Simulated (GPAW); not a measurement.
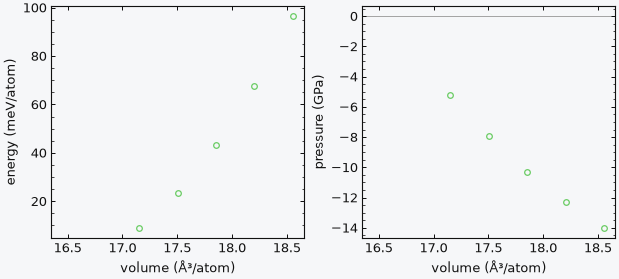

Plotted: energy and pressure against volume for AgAu₃, space group Pm-3m (No. 221).

The given structure:
```cif
data_structure
_symmetry_space_group_name_H-M 'P 1'
_symmetry_Int_Tables_number 1
_cell_length_a 4.1216
_cell_length_b 4.1216
_cell_length_c 4.1216
_cell_angle_alpha 90.000
_cell_angle_beta 90.000
_cell_angle_gamma 90.000
_cell_volume 70.02
loop_
_atom_site_label
_atom_site_type_symbol
_atom_site_fract_x
_atom_site_fract_y
_atom_site_fract_z
_atom_site_occupancy
Au1 Au 0.00000 0.00000 0.50000 1
Au2 Au 0.00000 0.50000 0.00000 1
Au3 Au 0.50000 0.00000 0.00000 1
Ag1 Ag 0.50000 0.50000 0.50000 1
```

Computed with GPAW 26.7.0: PAW DFT in plane waves, on a grid or in atomic orbitals, no spin polarisation; energies at scaled volumes of the given cell, shape and fractions fixed, counted from the fit's minimum, third-order Birch-Murnaghan fit. Level: LDA.

| setting | value |
| --- | --- |
| k mesh | 7×7×7 |
| occupations | Fermi–Dirac |
| smearing width | 0.05 eV |
| potentials | GPAW PAW data sets (gpaw data 1.2.1) |
| wave cutoff | 600 eV |
| program settings | basis pw |

The points at volume 16.45 Å³/atom and 16.80 Å³/atom are left out of the plot. What values does the calculation give there?

```tsv
volume (Å³/atom)	energy (meV/atom)	pressure (GPa)
16.45	0.88	1.73
16.80	1.16	-2.01
```

Limits of the calculation: spin-orbit coupling left out, heavy elements.

Timing: the LDA equation of state behind this (4 atoms in its input) took 7.3 min of wall time on one thread of Arm Neoverse N1. The host was shared, so the time is rough.
